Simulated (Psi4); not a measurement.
# TPSS/cc-pVTZ run of ClF (chlorine monofluoride)

Aim: the energy change on altering one bond length of ClF (chlorine monofluoride) at TPSS/cc-pVTZ, from 2 runs. 

The results are computed with Psi4 1.11.

1 further run of the same task is left out (it didn't finish).

**What was measured.**

NIST CCCBDB quotes, for the gas: dipole moment 0.88 D.

How close the calculation comes is told below.

## (1) The system as given

ClF has 2 atoms, charge 0, and is taken as a singlet. As SMILES, `FCl`. The coordinates come from a PBE0-D4/def2-TZVP relaxation.

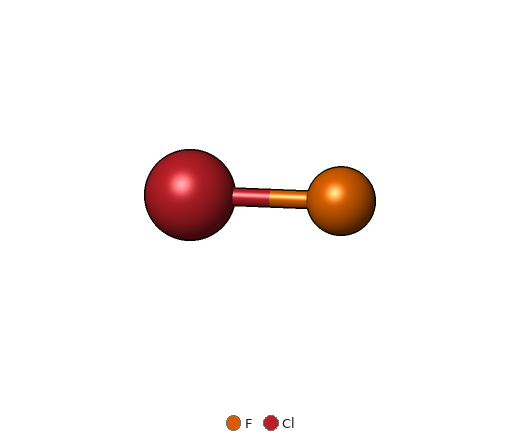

Viewed from a chosen angle; fluorine orange, chlorine red.

## (2) The energy at TPSS/cc-pVTZ

run.py reads:

```python
import psi4

psi4.set_memory('2200 MB')
psi4.set_num_threads(1)
psi4.set_output_file('run.log', False)

molecule = psi4.geometry("""
0 1
F
Cl 1 1.61967
symmetry c1
""")

psi4.set_options({
    'basis': 'cc-pVTZ',
    'puream': True,
    'e_convergence': 1e-09,
    'd_convergence': 1e-08,
    'scf_type': 'pk',
    'dft_radial_points': 99,
    'dft_spherical_points': 590,
})

E, wfn = psi4.energy('TPSS', return_wfn=True)
psi4.oeprop(wfn, 'DIPOLE', 'LOWDIN_CHARGES', 'MULLIKEN_CHARGES', title='TPSS')
print(f'total energy {E:.8f} hartree = {E * 27.211386:.5f} eV')
```

Launch:

```sh
$ python run.py
```

run.log:

```text
[...]
  Running in c1 symmetry.
[...]
  Nuclear repulsion =   49.988030421326577
[...]
  Multiplicity = 1
[...]
  Nalpha       = 13
  Nbeta        = 13
[...]
    Number of basis functions: 64
[...]
   @RKS iter   1:  -560.02115753152373   -7.79392e-02   4.75229e-03 DIIS/ADIIS
[...]
   @RKS iter   9:  -560.04573939585703   -1.93268e-12   1.17393e-09 DIIS
[...]
    Orbital Energies [Eh]
    ---------------------
    Doubly Occupied:
       1A   -101.102392     2A    -24.461089     3A     -9.322631
       4A     -7.111127     5A     -7.089924     6A     -7.089924
       7A     -1.169480     8A     -0.774274     9A     -0.497417
      10A     -0.432445    11A     -0.432445    12A     -0.287448
      13A     -0.287448
[...]
  @RKS Final Energy:  -560.04573939585703
   => Energetics <=
    Nuclear Repulsion Energy =             49.9880304213265774
    One-Electron Energy =                -873.6100146008099046
    Two-Electron Energy =                 302.2563660774060281
    DFT Exchange-Correlation Energy =     -38.6801212937797416
    Empirical Dispersion Energy =           0.0000000000000000
    VV10 Nonlocal Energy =                  0.0000000000000000
    Total Energy =                       -560.0457393958570265
[...]
 Multipole Moments:
 ------------------------------------------------------------------------------------
     Multipole            Electronic (a.u.)      Nuclear  (a.u.)        Total (a.u.)
 ------------------------------------------------------------------------------------
 L = 1.  Multiply by 2.5417464519 to convert [e a0] to [Debye]
 Dipole X            :         -0.0000000            0.0000000           -0.0000000
 Dipole Y            :          0.0000000            0.0000000            0.0000000
 Dipole Z            :         -0.1588748            0.4680760            0.3092012
 Magnitude           :                                                    0.3092012
[...]
  Mulliken Charges: (a.u.)
   Center  Symbol    Alpha    Beta     Spin     Total
       1     F     4.59265  4.59265  0.00000 -0.18530
       2    CL     8.40735  8.40735  0.00000  0.18530
   Total alpha = 13.00000, Total beta = 13.00000, Total charge =  0.00000
  Lowdin Charges: (a.u.)
   Center  Symbol    Alpha    Beta     Spin     Total
       1     F     4.55838  4.55838  0.00000 -0.11677
       2    CL     8.44162  8.44162  0.00000  0.11677
  Total alpha = 13.00000, Total beta = 13.00000, Total charge =  0.00000
```

Standard output:

```text
total energy -560.04573940 hartree = -15239.62079 eV
```

Wall time 17 s (1 thread of Intel Xeon at 2.50GHz (Skylake/Cascade Lake), shared host); peak memory 0.91 GiB.

## (3) The distorted shape: energy and gradient at TPSS/cc-pVTZ

job.dat reads:

```
memory 2200 MB

molecule geom {
  0 1
  F      0.00000000     0.00000000    -0.85914509
  Cl     0.00000000     0.00000000     3.11986224
  units au
  symmetry c1
  no_reorient
  no_com
}

set {
  basis                cc-pVTZ
  puream               true
  e_convergence        1e-09
  d_convergence        1e-08
  scf_type             pk
  dft_radial_points    99
  dft_spherical_points 590
}

energy_value, wavefunction = gradient('tpss', return_wfn=True)
oeprop(wavefunction, 'MULLIKEN_CHARGES', 'DIPOLE', 'WIBERG_LOWDIN_INDICES')
print_variables()
```

Launch:

```sh
$ psi4 job.dat job.out -n 1
```

job.out:

```text
[...]
  Running in c1 symmetry.
[...]
  Nuclear repulsion =   38.451801494922101
[...]
  Multiplicity = 1
[...]
  Nalpha       = 13
  Nbeta        = 13
[...]
    Number of basis functions: 64
[...]
   @RKS iter   1:  -559.94030793956495   -2.82316e-01   6.20142e-03 ADIIS/DIIS
[...]
   @RKS iter  11:  -559.99909341863747   -9.43601e-12   1.58005e-09 DIIS
[...]
    Orbital Energies [Eh]
    ---------------------
    Doubly Occupied:
       1A   -101.124727     2A    -24.453742     3A     -9.342420
       4A     -7.131535     5A     -7.110017     6A     -7.110017
       7A     -1.084682     8A     -0.798353     9A     -0.440977
      10A     -0.373566    11A     -0.373566    12A     -0.325280
      13A     -0.325280
[...]
  @RKS Final Energy:  -559.99909341863747
   => Energetics <=
    Nuclear Repulsion Energy =             38.4518014949221012
    One-Electron Energy =                -850.6651239144398460
    Two-Electron Energy =                 290.7538538617211543
    DFT Exchange-Correlation Energy =     -38.5396248608408030
    Empirical Dispersion Energy =           0.0000000000000000
    VV10 Nonlocal Energy =                  0.0000000000000000
    Total Energy =                       -559.9990934186374716
[...]
  -Total Gradient:
     Atom            X                  Y                   Z
    ------   -----------------  -----------------  -----------------
       1       -0.000000000000     0.000000000000    -0.074974857820
       2        0.000000000001     0.000000000000     0.074977097003
[...]
 Multipole Moments:
 ------------------------------------------------------------------------------------
     Multipole            Electronic (a.u.)      Nuclear  (a.u.)        Total (a.u.)
 ------------------------------------------------------------------------------------
 L = 1.  Multiply by 2.5417464519 to convert [e a0] to [Debye]
 Dipole X            :          0.0000000            0.0000000            0.0000000
 Dipole Y            :         -0.0000000            0.0000000           -0.0000000
 Dipole Z            :        -44.6814485           45.3053523            0.6239038
 Magnitude           :                                                    0.6239038
[...]
  Mulliken Charges: (a.u.)
   Center  Symbol    Alpha    Beta     Spin     Total
       1     F     4.59505  4.59505  0.00000 -0.19011
       2    CL     8.40495  8.40495  0.00000  0.19011
   Total alpha = 13.00000, Total beta = 13.00000, Total charge = -0.00000
  Wiberg Bond Indices using Orthogonal Lowdin Orbitals:
[...]
```

Wall time 32 s (1 thread of Intel Xeon at 2.50GHz (Skylake/Cascade Lake), shared host); peak memory 0.89 GiB.

## (4) Outcome

At TPSS/cc-pVTZ:

```
                                                          quantity          value
                                         first shape: total energy  -560.04574 Eh
                                        first shape: dipole moment         0.79 D
                                          first shape: HOMO energy       -7.82 eV
                                          first shape: LUMO energy       -3.97 eV
                                        first shape: HOMO–LUMO gap        3.85 eV
                                     distorted shape: total energy  -559.99909 Eh
                                    distorted shape: dipole moment         1.59 D
                                      distorted shape: HOMO energy       -8.85 eV
                                      distorted shape: LUMO energy       -7.70 eV
                                    distorted shape: HOMO–LUMO gap        1.15 eV
                         distorted shape: largest force on an atom     3.855 eV/Å
energy change with the F1–Cl2 bond stretched from 1.620 to 2.106 Å       1.269 eV
```

With the F1–Cl2 bond stretched from 1.620 to 2.106 Å the energy rises by 1.27 eV (29 kcal/mol). The first shape isn't relaxed at this level, so the change isn't measured from a minimum. Experiment gives 0.88 D for the dipole moment (NIST CCCBDB), so the computed value is 0.09 D (11 %) too low.
